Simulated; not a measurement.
# NiI2 (R-3m): cell relaxations under several functionals

Aim: cell relaxations under several functionals, for NiI2 (R-3m), run from a script.

The COD entry's cell or inner coordinates are ideal or old and differ from later refinements, so a difference from it is no clean test against experiment.

Program: an electronic-structure code through its Python package. The levels of theory stand in the script. These are calculated values, not measurements.

## (1) Starting point

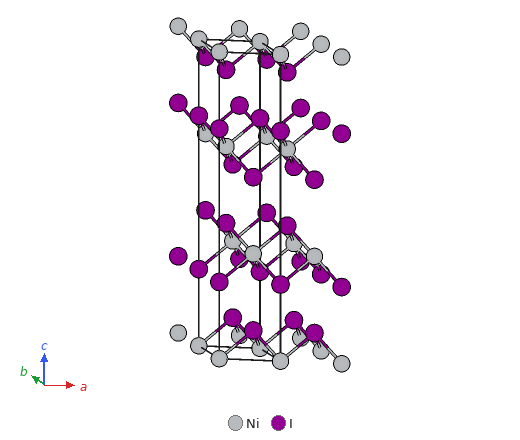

The structure that the script starts from, seen slightly off an axis (nickel light grey, iodine purple). 2×2×1 cells are drawn. The cell is the conventional one. Atoms on cell faces are repeated.

No structure file is read: the coordinates are typed or built in the script.

## (2) The script

Input file lattice.py:

```python
import dft as az
import numpy as np

def edges_and_angles(cell):
    cell = np.asarray(cell)
    a, b, c = np.linalg.norm(cell, axis=1)
    cosines = cell[1] @ cell[2] / (b * c), cell[0] @ cell[2] / (a * c), cell[0] @ cell[1] / (a * b)
    return (a, b, c, *np.degrees(np.arccos(cosines)))

xtal = (
    az.Lattice.of((1.946, 1.123524, 6.544667), (-1.946, 1.123524, 6.544667), (0.0, -2.247047, 6.544667))
    .atom("Ni", (0.0, 0.0, 0.0))
    .atom("I", (0.25, 0.25, 0.25))
    .atom("I", (0.75, 0.75, 0.75))
    .moments(Ni=2.0)
)

base = (
    xtal.calculation()
    .basis(450)
    .kpoints(8, 8, 8)
    .occupations("Marzari-Vanderbilt", width=0.1)
    .spin("collinear")
    .relax(cell=True, force_tolerance=0.02, max_steps=60)
)

levels = [("pbesol", "none"), ("pbesol", "d3bj"), ("blyp", "d3bj")]
print("level            a       b       c    alpha   beta  gamma  V/atom  steps")
for name, dispersion in levels:
    seen = []
    run = base.functional(name, dispersion=dispersion).session().plan()
    done = run.execute(on_event=lambda e: seen.append(e) if e["event"] == "relax_step" else None)
    cell = done.lattice.cell_ang
    label = name if dispersion == "none" else f"{name}+{dispersion}"
    print("{:13s} {:7.4f} {:7.4f} {:7.4f} {:6.2f} {:6.2f} {:6.2f}".format(label, *edges_and_angles(cell)), f"{abs(np.linalg.det(cell)) / len(done.lattice.sites):7.3f} {len(seen):5d}")
```

## (3) What the engine is handed

The engine receives this input (first run):

```yaml
crystal:
  lattice:
    - [1.946, 1.123524, 6.544667]
    - [-1.946, 1.123524, 6.544667]
    - [0.0, -2.247047, 6.544667]
  atoms:
    - { symbol: Ni, position: [0.0, 0.0, 0.0] }
    - { symbol: I, position: [0.25, 0.25, 0.25] }
    - { symbol: I, position: [0.75, 0.75, 0.75] }
basis:
  ecutwfc: 450.0
kpoints:
  mp_grid:
    grid: [8, 8, 8]
hamiltonian:
  xc: pbesol
  dispersion: none
magnetization:
  spin_polarized: true
  per_species:
    Ni: 2.0
scf:
  occupations:
    method: cold
    width: 0.1
relax:
  f_tol: 0.02
  max_steps: 60
  cell: {}
```

## (4) Running it

Started as:

```bash
$ python lattice.py
```

What it wrote:

```text
level            a       b       c    alpha   beta  gamma  V/atom  steps
pbesol         6.9754  6.9754  6.9754  32.17  32.17  32.17  28.509     7
pbesol+d3bj    6.3983  6.3983  6.3983  34.34  34.34  34.34  24.777     9
blyp+d3bj      6.7761  6.7761  6.7761  33.74  33.74  33.74  28.512     5
```

Run time: 6.9 min. Hardware: 1 thread of Arm Neoverse V2, shared host; peak memory 0.68 GiB.

## (5) What changed from run to run

The engine's inputs for the other runs:

Run 2, against run 1:

```diff
@@ -17 +17 @@
-  dispersion: none
+  dispersion: d3bj
```

Run 3, against run 1:

```diff
@@ -16,2 +16,2 @@
-  xc: pbesol
-  dispersion: none
+  xc: blyp
+  dispersion: d3bj
```

Lines on the test bed's own set-up are left out of the output.

## (6) The engine's runs

One row for each of the 3 runs:

| run | functional | dispersion | energy (eV/atom) | final volume (Å³/atom) | pressure (GPa) | moment (μB/cell) | SCF cycles in all | CPU time (s) |
| --- | --- | --- | --- | --- | --- | --- | --- | --- |
| 1 | pbesol | none | -6889.9511 | 28.51 | 0.01 | 1.95 | 71 | 130 |
| 2 | pbesol | d3bj | -6890.2966 | 24.78 | 0.01 | 1.41 | 96 | 170 |
| 3 | blyp | d3bj | -6970.7905 | 28.51 | -0.03 | 2.00 | 63 | 110 |

Energies are free energies F = E - TS of the smeared occupations. Totals under unlike functionals or potentials can't be compared directly.

## (7) Path of the relaxation of run 1

Step by step:

```
step  E - E(step 1) (eV/cell)  largest force component (eV/Å)  pressure (GPa)  volume (Å³)
   1                   0.0000                          1.0282           -3.40        85.85
   2                  -0.1616                          0.3478            0.81        85.12
   3                  -0.1790                          0.0592           -0.30        85.03
   4                  -0.1802                          0.0118           -0.05        85.02
   5                  -0.1805                          0.0045            0.05        85.27
   6                  -0.1805                          0.0004            0.01        85.53
   7                  -0.1804                          0.0004            0.01        85.53
```

Step 1 is the start. Step 7 repeats the geometry before it on a plane-wave basis chosen anew for that cell, so its energy need not be comparable with the rows above.

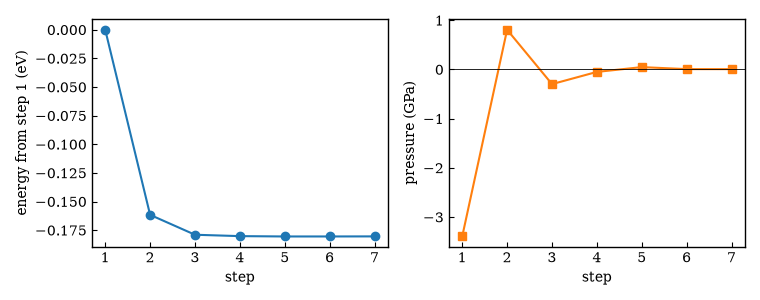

Energy and pressure along the relaxation.

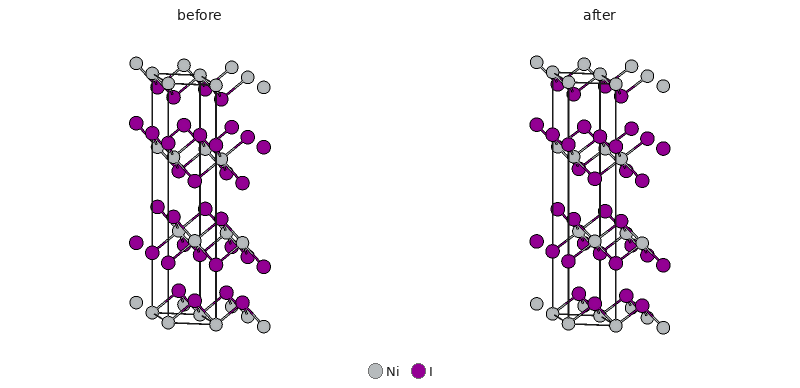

Before and after, at one scale.

Lengths and angles in the start's conventional setting:

|  | before | after | change |
| --- | --- | --- | --- |
| a (Å) | 3.892 | 3.866 | -0.7 % |
| b (Å) | 3.892 | 3.866 | -0.7 % |
| c (Å) | 19.634 | 19.826 | +1.0 % |
| volume (Å³/atom) | 28.62 | 28.51 | -0.4 % |
| shortest distance (Å) | 2.780 | 2.679 | -3.6 % |
| space group (0.01 Å) | R-3m | R-3m | same |

Forces and stress were held to the start's 12 operations: a distortion of lower symmetry was not tested.

## (8) The relaxation of run 3, step by step

Relaxation path:

```
step  E - E(step 1) (eV/cell)  largest force component (eV/Å)  pressure (GPa)  volume (Å³)
   1                   0.0000                          0.5346           -1.07        85.85
   2                   0.0498                          0.8145            0.81        89.75
   3                  -0.0481                          0.0257           -0.26        86.20
   4                  -0.0490                          0.0003           -0.03        85.54
   5                  -0.0490                          0.0002           -0.03        85.54
```

Step 1 is the start. Step 5 repeats the geometry before it on a plane-wave basis chosen anew for that cell, so its energy need not be comparable with the rows above. Step 2 was tried and not accepted.

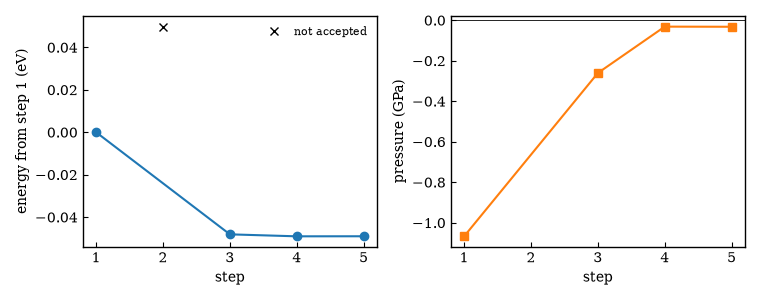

Energy and pressure along the relaxation.

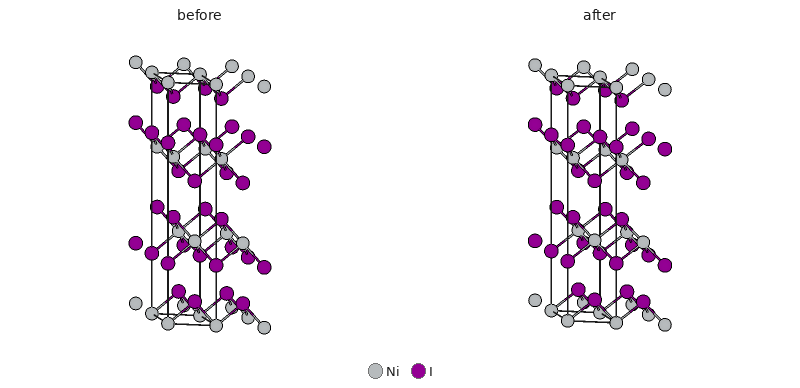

Before and after, at one scale.

Lengths and angles in the start's conventional setting:

|  | before | after | change |
| --- | --- | --- | --- |
| a (Å) | 3.892 | 3.933 | +1.1 % |
| b (Å) | 3.892 | 3.933 | +1.1 % |
| c (Å) | 19.634 | 19.153 | -2.5 % |
| volume (Å³/atom) | 28.62 | 28.51 | -0.4 % |
| shortest distance (Å) | 2.780 | 2.744 | -1.3 % |
| space group (0.01 Å) | R-3m | R-3m | same |

The run keeps the 12 symmetry operations of the start, so it could not have lowered the symmetry.

## (9) Results

| quantity | value |
| --- | --- |
| runs compared | 3 |
| relaxed volume | 24.78 (pbesol d3bj) to 28.51 Å³/atom (blyp d3bj) |

**Reading.** From smallest to largest: PBEsol+D3BJ (24.78 Å³ an atom, -13.4 % against the start), PBEsol (28.51 Å³ an atom, -0.4 % against the start) and BLYP+D3BJ (28.51 Å³ an atom, -0.4 % against the start). The spread is 15.1 % in volume. In run 1, over 5 moves the cell shrank by 0.4 % in volume, and the space group stayed R-3m. In run 3, over 2 moves the cell shrank by 0.4 % in volume, and the space group stayed R-3m. BLYP and dispersion corrections can be off by several per cent in the lattices of metals, and by several GPa in the pressure at a fixed cell. Edges and angles that the script prints are those of the cell as typed, here a primitive one. Of the deposited cell: the entry's cell lengths or inner coordinates differ somewhat from later room-temperature determinations. Without a Hubbard U or exact exchange, semilocal functionals often make such 3d compounds metallic or too weakly gapped.
